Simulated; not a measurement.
**C₂H₅NSi: a spread of methods and bases**

Aim: run C₂H₅NSi under a spread of inputs, and see what each costs and gives.

Method: the settings change from run to run; program: unnamed code, Gaussian basis.

## (1) The geometry

An earlier PBE0-D4 in a triple-zeta def2 set relaxation fixed the geometry.

9 atoms, charge 0, spin multiplicity 1.

Atoms are counted from 1 here; the program's logs count them from 0.

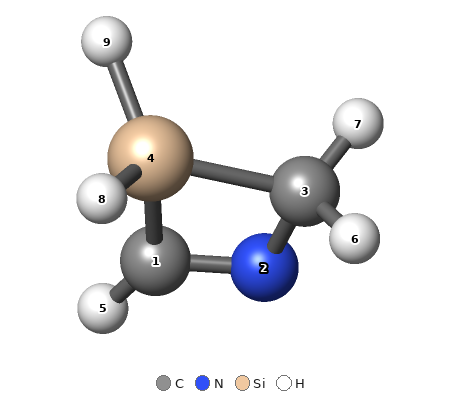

The geometry (carbon grey, nitrogen blue, silicon light orange, hydrogen white); atoms are numbered from 1 in the order of the file.

Coordinates:

```mol
C2H5NSi
  3D, bonds by distance, orders not assigned

  9  9  0  0  0  0  0  0  0  0999 V2000
   -0.7416    0.4932   -0.9742 C   0  0
    0.5118    0.7550   -1.0534 N   0  0
    1.1126    0.0929    0.1364 C   0  0
   -0.6253   -0.5042    0.6071 Si  0  0
   -1.4370    0.8601   -1.7282 H   0  0
    1.8565   -0.6476   -0.1649 H   0  0
    1.6059    0.8243    0.7800 H   0  0
   -0.9270   -1.9621    0.5441 H   0  0
   -1.2675    0.0419    1.8359 H   0  0
  1  2  8  0
  2  3  8  0
  3  4  8  0
  1  5  8  0
  3  6  8  0
  3  7  8  0
  4  8  8  0
  4  9  8  0
  1  4  8  0
M  END
```

## (2) r2SCAN50/aug-pcseg-2

Options: charge +1, multiplicity 2, restricted open-shell orbitals, high accuracy.

in.yaml reads:

```yaml
crystal:
  periodic: [false, false, false]
  atoms:
    - {symbol: C, position_ang: [-0.741619, 0.493219, -0.974156]}
    - {symbol: N, position_ang: [0.511846, 0.755029, -1.053404]}
    - {symbol: C, position_ang: [1.112592, 0.092896, 0.136372]}
    - {symbol: Si, position_ang: [-0.625264, -0.504171, 0.607085]}
    - {symbol: H, position_ang: [-1.436960, 0.860072, -1.728188]}
    - {symbol: H, position_ang: [1.856541, -0.647564, -0.164886]}
    - {symbol: H, position_ang: [1.605894, 0.824253, 0.780044]}
    - {symbol: H, position_ang: [-0.926979, -1.962076, 0.544078]}
    - {symbol: H, position_ang: [-1.267452, 0.041943, 1.835858]}
basis:
  gaussian: {orbitals: aug-pcseg-2}
total_charge: 1
magnetization: {spin_polarized: false, initial_magnetization: 1}
hamiltonian: {xc: {name: r2SCAN50}}
accuracy: high
```

Run with:

```sh
> dft run in.yaml --threads 2 --pin off --events-out ev --progress --plain --max-ram 4352MiB
```

The program printed:

```text
Functional definition: r2SCAN50
  name "r2SCAN50"
  cite "Bursch, Neugebauer, Ehlert & Grimme, J. Chem. Phys. 156, 134105 (2022) doi:10.1063/5.0086040"
  cite "Furness, Kaplan, Ning, Perdew & Sun, J. Phys. Chem. Lett. 11, 8208 (2020) doi:10.1021/acs.jpclett.0c02405"
  cite "Furness, Kaplan, Ning, Perdew & Sun, J. Phys. Chem. Lett. 11, 9248 (2020) doi:10.1021/acs.jpclett.0c03077"
  parent r2scan
  parameter a = 0.5
  parameter k0 = 0.174
  parameter k1 = 0.065
  parameter a1 = 4.9479
  exchange = (1 - a)*r2scan_x(k0 = k0, k1 = k1, a1 = a1) + a*exact_x
  correlation = r2scan_c
4587 factors; integrals over basis functions are off by at most 3.5e-9 eV
mean field evaluation 1: about -11491.3465 eV, gradient 7.5e1 eV
mean field evaluation 2: about -11491.4915 eV, gradient 7.5e1 eV
mean field evaluation 4: about -11508.6022 eV, gradient 2.0e1 eV
mean field evaluation 8: about -11509.8187 eV, gradient 8.2e-1 eV
mean field evaluation 16: about -11509.8323 eV, gradient 2.5e-3 eV
mean field evaluation 32: about -11493.7071 eV, gradient 5.3e1 eV
mean field evaluation 64: about -11509.6456 eV, gradient 6.9e0 eV
mean field -11509.83229784 eV, -422.9785353012 hartree, gradient 5.7e-8 eV, S^2 0.750000; 2 other end points of the search recorded, 0 dependent functions left out
reference -11509.83230052 eV, -422.9785353994 hartree; 19, 18 occupied and 284, 285 virtual orbitals, 4587 factors
Total energy: -11509.83230052 eV, -422.9785353994 hartree
```

Run time: 2.1 min. Hardware: 2 threads of Arm Neoverse V1, shared host; peak memory 3.2 GiB.

## (3) B2PLYP/6-31++G**

in.yaml, as its differences from that of step 2:

```diff
@@ -13,6 +13,4 @@
 basis:
-  gaussian: {orbitals: aug-pcseg-2}
-total_charge: 1
-magnetization: {spin_polarized: false, initial_magnetization: 1}
-hamiltonian: {xc: {name: r2SCAN50}}
-accuracy: high
+  gaussian: {orbitals: "6-31++G**"}
+hamiltonian: {xc: {name: B2PLYP}}
+output: {forces: true}
```

The command is unchanged.

The program printed:

```text
Functional definition: B2PLYP
  name "B2PLYP"
  cite "Grimme, J. Chem. Phys. 124, 034108 (2006) doi:10.1063/1.2148954"
  cite "Becke, Phys. Rev. A 38, 3098 (1988) doi:10.1103/PhysRevA.38.3098"
  cite "Lee, Yang & Parr, Phys. Rev. B 37, 785 (1988) doi:10.1103/PhysRevB.37.785"
  parameter a = 0.53
  parameter c = 0.27
  exchange = (1 - a)*b88_x + a*exact_x
  correlation = (1 - c)*lyp_c + c*(mp2_os + mp2_ss)
990 factors; integrals over basis functions are off by at most 1.6e-3 eV
mean field evaluation 1: about -11503.1185 eV, gradient 4.7e1 eV
mean field evaluation 2: about -11503.5904 eV, gradient 4.6e1 eV
mean field evaluation 4: about -11508.7592 eV, gradient 8.7e0 eV
mean field evaluation 8: about -11508.9320 eV, gradient 3.0e-1 eV
mean field evaluation 16: about -11508.9324 eV, gradient 9.4e-5 eV
mean field -11508.93235329 eV, -422.9454629490 hartree, gradient 1.5e-6 eV, S^2 0.000000; 0 other end points of the search recorded, 0 dependent functions left out
8 core orbitals not correlated: weight in the atoms' cores, before any rotation towards them, 1.000 or more for the frozen orbitals, at most 0.000 for the correlated occupied ones
reference -11508.93257099 eV, -422.9454709492 hartree; 11, 11 occupied and 91, 91 virtual orbitals, 990 factors
second order -17.93316116 eV of doubles, -0.00000000 eV of singles
the calculation of the forces begins
Total energy: -11513.77452450 eV, -423.1234094588 hartree
Atom 0 at    -0.741619     0.493219    -0.974156 Å, force    -0.922584    -0.104398    -0.080418 eV/Å
Atom 1 at     0.511846     0.755029    -1.053404 Å, force     0.922956     0.474131    -0.496325 eV/Å
Atom 2 at     1.112592     0.092896     0.136372 Å, force     0.322323    -0.096938     0.239695 eV/Å
Atom 3 at    -0.625264    -0.504171     0.607085 Å, force    -0.434952    -0.332623     0.400136 eV/Å
Atom 4 at    -1.436960     0.860072    -1.728188 Å, force     0.013970    -0.031105     0.052858 eV/Å
Atom 5 at     1.856541    -0.647564    -0.164886 Å, force     0.002904     0.010933    -0.013290 eV/Å
Atom 6 at     1.605894     0.824253     0.780044 Å, force     0.004286     0.007444    -0.014987 eV/Å
Atom 7 at    -0.926979    -1.962076     0.544078 Å, force     0.032203     0.113929     0.006626 eV/Å
Atom 8 at    -1.267452     0.041943     1.835858 Å, force     0.058896    -0.041374    -0.094294 eV/Å
Dipole moment:    -0.169727    -0.215962     0.292393 e Å
```

Wall time 7 s (2 threads of Arm Neoverse V1, shared host).

Largest force 1.150 eV/Å, dipole 1.93 D.

## (4) r2SCANh/def2-TZVPD

Set apart from the defaults: a point charge of 1.00 e beside it.

in.yaml, as its differences from that of step 3:

```diff
@@ -13,4 +13,4 @@
 basis:
-  gaussian: {orbitals: "6-31++G**"}
-hamiltonian: {xc: {name: B2PLYP}}
+  gaussian: {orbitals: def2-TZVPD, point_charges: [{charge: 1.00, position_ang: [5.543, 0.051, 0.882]}]}
+hamiltonian: {xc: {name: r2SCANh}}
 output: {forces: true}
```

Launched as before.

The program printed:

```text
Functional definition: r2SCANh
  name "r2SCANh"
  cite "Bursch, Neugebauer, Ehlert & Grimme, J. Chem. Phys. 156, 134105 (2022) doi:10.1063/5.0086040"
  cite "Furness, Kaplan, Ning, Perdew & Sun, J. Phys. Chem. Lett. 11, 8208 (2020) doi:10.1021/acs.jpclett.0c02405"
  cite "Furness, Kaplan, Ning, Perdew & Sun, J. Phys. Chem. Lett. 11, 9248 (2020) doi:10.1021/acs.jpclett.0c03077"
  parent r2scan
  parameter a = 0.1
  parameter k0 = 0.174
  parameter k1 = 0.065
  parameter a1 = 4.9479
  exchange = (1 - a)*r2scan_x(k0 = k0, k1 = k1, a1 = a1) + a*exact_x
  correlation = r2scan_c
1057 factors; their error is unknown
mean field evaluation 1: about -11512.2738 eV, gradient 5.7e1 eV
mean field evaluation 2: about -11495.0005 eV, gradient 9.7e1 eV
mean field evaluation 4: about -11519.6878 eV, gradient 1.0e1 eV
mean field evaluation 8: about -11519.9122 eV, gradient 1.6e-1 eV
mean field evaluation 16: about -11519.8906 eV, gradient 5.2e-4 eV
mean field -11519.89061084 eV, -423.3481714859 hartree, gradient 2.0e-5 eV, S^2 0.000000; 0 other end points of the search recorded, 0 dependent functions left out
the calculation of the forces begins
reference -11519.89062519 eV, -423.3481720134 hartree; 19, 19 occupied and 180, 180 virtual orbitals, 1057 factors
Total energy: -11519.89062519 eV, -423.3481720134 hartree
Atom 0 at    -0.741619     0.493219    -0.974156 Å, force    -0.157945    -0.053463     0.036529 eV/Å
Atom 1 at     0.511846     0.755029    -1.053404 Å, force     0.254713     0.128268    -0.157363 eV/Å
Atom 2 at     1.112592     0.092896     0.136372 Å, force     0.128608    -0.039438     0.146738 eV/Å
Atom 3 at    -0.625264    -0.504171     0.607085 Å, force    -0.394184    -0.108213     0.075510 eV/Å
Atom 4 at    -1.436960     0.860072    -1.728188 Å, force     0.071408    -0.019545     0.055490 eV/Å
Atom 5 at     1.856541    -0.647564    -0.164886 Å, force    -0.008206    -0.101994    -0.079827 eV/Å
Atom 6 at     1.605894     0.824253     0.780044 Å, force    -0.047542     0.091289     0.044383 eV/Å
Atom 7 at    -0.926979    -1.962076     0.544078 Å, force     0.094836     0.084323    -0.010424 eV/Å
Atom 8 at    -1.267452     0.041943     1.835858 Å, force     0.110936    -0.004144    -0.068652 eV/Å
Dipole moment:    -0.456701    -0.192571     0.202792 e Å
```

Wall time 8.5 s (2 threads of Arm Neoverse V1, shared host).

Largest force 0.416 eV/Å, dipole 2.57 D.

## (5) revPBE/cc-pVDZ

Options: charge -1, multiplicity 2, atoms shaken by 0.03 Å, finite nuclei, D3(BJ) dispersion.

in.yaml reads:

```yaml
crystal:
  periodic: [false, false, false]
  atoms:
    - {symbol: C, position_ang: [-0.767281, 0.443535, -0.964571]}
    - {symbol: N, position_ang: [0.591447, 0.734462, -0.992341]}
    - {symbol: C, position_ang: [1.118590, 0.086771, 0.101013]}
    - {symbol: Si, position_ang: [-0.624830, -0.496177, 0.610710]}
    - {symbol: H, position_ang: [-1.482692, 0.828421, -1.681900]}
    - {symbol: H, position_ang: [1.828373, -0.665732, -0.160767]}
    - {symbol: H, position_ang: [1.542176, 0.817096, 0.830447]}
    - {symbol: H, position_ang: [-0.886784, -1.975789, 0.529721]}
    - {symbol: H, position_ang: [-1.236201, 0.073132, 1.841414]}
basis:
  gaussian: {orbitals: cc-pVDZ, nuclear_model: gaussian}
total_charge: -1
magnetization: {spin_polarized: true, initial_magnetization: 1}
hamiltonian: {xc: {name: revPBE}, dispersion: d3bj}
```

Same command.

The program printed:

```text
Functional definition: revPBE
  name "revPBE"
  cite "Zhang & Yang, Phys. Rev. Lett. 80, 890 (1998) doi:10.1103/PhysRevLett.80.890"
  cite "Perdew, Burke & Ernzerhof, Phys. Rev. Lett. 77, 3865 (1996) doi:10.1103/PhysRevLett.77.3865"
  parameter kappa = 1.245
  parameter beta = 0.06672455060314922
  exchange = pbe_x(kappa = kappa, mu = beta*pi^2/3)
  correlation = pbe_c(beta = beta)
1086 factors; their error is unknown
mean field evaluation 1: about -11513.2545 eV, gradient 2.7e1 eV
mean field evaluation 2: about -11484.7990 eV, gradient 7.1e1 eV
mean field evaluation 4: about -11517.0651 eV, gradient 7.2e0 eV
mean field evaluation 8: about -11517.3054 eV, gradient 1.4e-1 eV
mean field evaluation 16: about -11517.2723 eV, gradient 1.3e-4 eV
mean field evaluation 32: about -11516.9688 eV, gradient 1.5e0 eV
mean field -11517.27227953 eV, -423.2519495853 hartree, gradient 1.3e-5 eV, S^2 0.752232; 4 other end points of the search recorded, 0 dependent functions left out
reference -11517.27232354 eV, -423.2519512026 hartree; 20, 19 occupied and 65, 66 virtual orbitals, 1086 factors
Total energy: -11517.74017704 eV, -423.2691445017 hartree
```

Wall time 3.2 s (2 threads of Arm Neoverse V1, shared host).

⟨S²⟩ 0.752.

## (6) revPBE0/cc-pVTZ

Options: multiplicity 3, a grid of angular degree 47.

in.yaml reads:

```yaml
crystal:
  periodic: [false, false, false]
  atoms:
    - {symbol: C, position_ang: [-0.741619, 0.493219, -0.974156]}
    - {symbol: N, position_ang: [0.511846, 0.755029, -1.053404]}
    - {symbol: C, position_ang: [1.112592, 0.092896, 0.136372]}
    - {symbol: Si, position_ang: [-0.625264, -0.504171, 0.607085]}
    - {symbol: H, position_ang: [-1.436960, 0.860072, -1.728188]}
    - {symbol: H, position_ang: [1.856541, -0.647564, -0.164886]}
    - {symbol: H, position_ang: [1.605894, 0.824253, 0.780044]}
    - {symbol: H, position_ang: [-0.926979, -1.962076, 0.544078]}
    - {symbol: H, position_ang: [-1.267452, 0.041943, 1.835858]}
basis:
  gaussian: {orbitals: cc-pVTZ, final_grid: {core_spheres: 20, valence_spheres: 16, degree: 47}}
magnetization: {spin_polarized: true, initial_magnetization: 2}
hamiltonian: {xc: {name: revPBE0}}
output: {forces: true}
```

Same command.

The program printed:

```text
Functional definition: revPBE0
  name "revPBE0"
  cite "Zhang & Yang, Phys. Rev. Lett. 80, 890 (1998) doi:10.1103/PhysRevLett.80.890"
  cite "Adamo & Barone, J. Chem. Phys. 110, 6158 (1999) doi:10.1063/1.478522"
  cite "Perdew, Burke & Ernzerhof, Phys. Rev. Lett. 77, 3865 (1996) doi:10.1103/PhysRevLett.77.3865"
  parameter a = 0.25
  parameter kappa = 1.245
  parameter beta = 0.06672455060314922
  exchange = (1 - a)*pbe_x(kappa = kappa, mu = beta*pi^2/3) + a*exact_x
  correlation = pbe_c(beta = beta)
1108 factors; their error is unknown
mean field evaluation 1: about -11510.3151 eV, gradient 3.6e1 eV
mean field evaluation 2: about -11495.2446 eV, gradient 5.9e1 eV
mean field evaluation 4: about -11516.3851 eV, gradient 5.0e0 eV
mean field evaluation 8: about -11516.5223 eV, gradient 2.9e-1 eV
mean field evaluation 16: about -11516.5493 eV, gradient 3.2e-4 eV
mean field -11516.54927577 eV, -423.2253796870 hartree, gradient 1.3e-5 eV, S^2 2.008933; 2 other end points of the search recorded, 0 dependent functions left out
the calculation of the forces begins
reference -11516.54931143 eV, -423.2253809975 hartree; 20, 18 occupied and 174, 176 virtual orbitals, 1108 factors
Total energy: -11516.54931143 eV, -423.2253809975 hartree
Atom 0 at    -0.741619     0.493219    -0.974156 Å, force    -5.085671     0.115806    -1.512392 eV/Å
Atom 1 at     0.511846     0.755029    -1.053404 Å, force     3.241167    -0.900719     2.248754 eV/Å
Atom 2 at     1.112592     0.092896     0.136372 Å, force     2.206270     0.625097    -0.387831 eV/Å
Atom 3 at    -0.625264    -0.504171     0.607085 Å, force    -0.235487     0.703838    -1.166119 eV/Å
Atom 4 at    -1.436960     0.860072    -1.728188 Å, force    -0.293230    -0.276708     0.356061 eV/Å
Atom 5 at     1.856541    -0.647564    -0.164886 Å, force    -0.025226    -0.141199     0.137815 eV/Å
Atom 6 at     1.605894     0.824253     0.780044 Å, force    -0.035480    -0.074920     0.182234 eV/Å
Atom 7 at    -0.926979    -1.962076     0.544078 Å, force     0.132061    -0.135806     0.001964 eV/Å
Atom 8 at    -1.267452     0.041943     1.835858 Å, force     0.095597     0.084610     0.139514 eV/Å
Dipole moment:     0.103940    -0.128561     0.228114 e Å
```

It took 11 s on 2 threads of Arm Neoverse V1, shared host; peak memory 0.53 GiB.

Largest force 5.307 eV/Å, dipole 1.35 D, ⟨S²⟩ 2.009.

## (7) HF/aug-pcseg-2

Options: charge +1, multiplicity 2, atoms shaken by 0.03 Å.

in.yaml reads:

```yaml
crystal:
  periodic: [false, false, false]
  atoms:
    - {symbol: C, position_ang: [-0.750453, 0.509519, -0.954728]}
    - {symbol: N, position_ang: [0.518685, 0.775204, -1.068752]}
    - {symbol: C, position_ang: [1.129454, 0.107861, 0.106203]}
    - {symbol: Si, position_ang: [-0.645864, -0.464548, 0.633045]}
    - {symbol: H, position_ang: [-1.425446, 0.890326, -1.731563]}
    - {symbol: H, position_ang: [1.852526, -0.611993, -0.142474]}
    - {symbol: H, position_ang: [1.599271, 0.814498, 0.790982]}
    - {symbol: H, position_ang: [-0.975959, -1.941100, 0.561883]}
    - {symbol: H, position_ang: [-1.319531, 0.066275, 1.816440]}
basis:
  gaussian: {orbitals: aug-pcseg-2}
total_charge: 1
magnetization: {spin_polarized: true, initial_magnetization: 1}
hamiltonian: {xc: {name: HF}}
```

Launched as before.

The program printed:

```text
Functional definition: HF
  name "HF"
  cite "Fock, Z. Phys. 61, 126 (1930) doi:10.1007/BF01340294"
  parent pbe
  exchange = exact_x
  correlation = 0
1490 factors; their error is unknown
mean field evaluation 1: about -11468.3150 eV, gradient 3.3e1 eV
mean field evaluation 2: about -11472.4202 eV, gradient 2.2e1 eV
mean field evaluation 4: about -11475.0418 eV, gradient 3.1e0 eV
mean field evaluation 8: about -11475.2890 eV, gradient 5.9e-1 eV
mean field evaluation 16: about -11475.6165 eV, gradient 6.9e-2 eV
mean field evaluation 32: about -11471.6287 eV, gradient 3.2e0 eV
mean field evaluation 64: about -11475.2432 eV, gradient 8.9e-1 eV
mean field -11475.61664038 eV, -421.7211330817 hartree, gradient 2.3e-5 eV, S^2 0.973535; 0 other end points of the search recorded, 0 dependent functions left out
reference -11475.61664038 eV, -421.7211330817 hartree; 19, 18 occupied and 284, 285 virtual orbitals, 1490 factors
Total energy: -11475.61664038 eV, -421.7211330817 hartree
```

Wall time 27 s (2 threads of Arm Neoverse V1, shared host); peak memory 1.2 GiB.

⟨S²⟩ 0.974. The spin excess of 0.22 shows a contaminated determinant.

## (8) LC-wPBE/aug-cc-pVDZ

This run has the search for lower states set to off.

in.yaml reads:

```yaml
crystal:
  periodic: [false, false, false]
  atoms:
    - {symbol: C, position_ang: [-0.741619, 0.493219, -0.974156]}
    - {symbol: N, position_ang: [0.511846, 0.755029, -1.053404]}
    - {symbol: C, position_ang: [1.112592, 0.092896, 0.136372]}
    - {symbol: Si, position_ang: [-0.625264, -0.504171, 0.607085]}
    - {symbol: H, position_ang: [-1.436960, 0.860072, -1.728188]}
    - {symbol: H, position_ang: [1.856541, -0.647564, -0.164886]}
    - {symbol: H, position_ang: [1.605894, 0.824253, 0.780044]}
    - {symbol: H, position_ang: [-0.926979, -1.962076, 0.544078]}
    - {symbol: H, position_ang: [-1.267452, 0.041943, 1.835858]}
basis:
  gaussian: {orbitals: aug-cc-pVDZ}
hamiltonian: {xc: {name: LC-wPBE}}
scf: {lower_state_search: off}
output: {forces: true}
```

Launched as before.

The program printed:

```text
Functional definition: LC-wPBE
  name "LC-wPBE"
  cite "Vydrov & Scuseria, J. Chem. Phys. 125, 234109 (2006) doi:10.1063/1.2409292"
  cite "Heyd & Scuseria, J. Chem. Phys. 120, 7274 (2004) doi:10.1063/1.1668634"
  cite "Ernzerhof & Perdew, J. Chem. Phys. 109, 3313 (1998) doi:10.1063/1.476928"
  cite "Perdew, Burke & Ernzerhof, Phys. Rev. Lett. 77, 3865 (1996) doi:10.1103/PhysRevLett.77.3865"
  parent pbe
  parameter omega = 0.4/bohr
  exchange = pbe_x_sr(omega) + exact_x_lr(omega)
  correlation = pbe_c
these checks for a lower state are left out or cut short: stability, starts, cluster_reference, orbital_swaps, neighbouring_geometries, increment
1339 factors; their error is unknown
741 factors; integrals over basis functions are off by at most 6.1e-6 eV
mean field evaluation 1: about -11512.1150 eV, gradient 4.3e1 eV
mean field evaluation 2: about -11512.9390 eV, gradient 4.1e1 eV
mean field evaluation 4: about -11516.7297 eV, gradient 2.7e0 eV
mean field evaluation 8: about -11516.7520 eV, gradient 8.9e-2 eV
mean field evaluation 16: about -11516.6852 eV, gradient 8.0e-5 eV
mean field -11516.68522564 eV, -423.2303757525 hartree, gradient 6.2e-6 eV, S^2 0.000000; 0 other end points of the search recorded, 0 dependent functions left out
the calculation of the forces begins
reference -11516.68522565 eV, -423.2303757529 hartree; 19, 19 occupied and 122, 122 virtual orbitals, 1339 factors
Total energy: -11516.68522565 eV, -423.2303757529 hartree
Atom 0 at    -0.741619     0.493219    -0.974156 Å, force    -0.024961    -0.017911     0.019630 eV/Å
Atom 1 at     0.511846     0.755029    -1.053404 Å, force     0.215492     0.097195    -0.093863 eV/Å
Atom 2 at     1.112592     0.092896     0.136372 Å, force    -0.091801     0.005680    -0.030040 eV/Å
Atom 3 at    -0.625264    -0.504171     0.607085 Å, force    -0.073239    -0.129626     0.180208 eV/Å
Atom 4 at    -1.436960     0.860072    -1.728188 Å, force    -0.121395     0.054537    -0.115912 eV/Å
Atom 5 at     1.856541    -0.647564    -0.164886 Å, force     0.081624    -0.103432    -0.063503 eV/Å
Atom 6 at     1.605894     0.824253     0.780044 Å, force     0.045071     0.115186     0.077277 eV/Å
Atom 7 at    -0.926979    -1.962076     0.544078 Å, force    -0.003908    -0.079837    -0.030854 eV/Å
Atom 8 at    -1.267452     0.041943     1.835858 Å, force    -0.026883     0.058209     0.057056 eV/Å
Dipole moment:    -0.179105    -0.199092     0.263676 e Å
Checks for a lower state left out: stability, starts, cluster_reference, orbital_swaps, neighbouring_geometries, increment
```

It took 2.8 s on 2 threads of Arm Neoverse V1, shared host.

Largest force 0.254 eV/Å, dipole 1.81 D.

[end of part 1 of 2]
